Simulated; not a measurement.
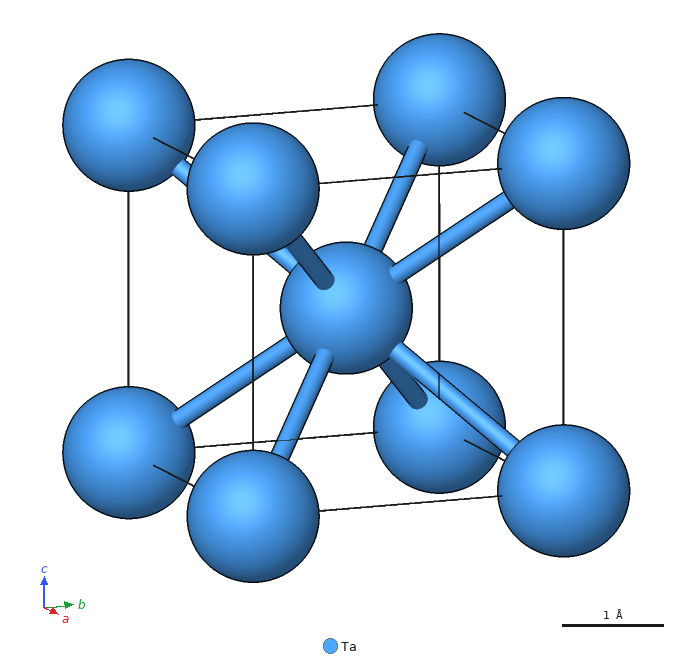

The crystal in a ball-and-stick representation, seen slightly off an axis. Lines trace the edges of the conventional unit cell.

The lattice constants are a = 3.321 Å, b = 3.321 Å, c = 3.321 Å, α = 90.00°, β = 90.00°, γ = 90.00°.

**What is the cell content?**

2 (tantalum), counting shared atoms by their share.

**To which lattice type does it belong?**

Body-centred cubic.

**Name the space group.**

Im-3m (No. 229), with Ta on 2a.

**Name the structure type.**

Body-centred cubic (W type).

**Describe the connectivity.**

The bonds build a three-dimensional framework.

It goes back to a structure as deposited in the Crystallography Open Database. Earlier steps of the study may have refined or changed the cell and positions. A calculation with the program used it as input.

The run behind this took 6.2 s on 4 threads (processor not recorded). The program was a development build.
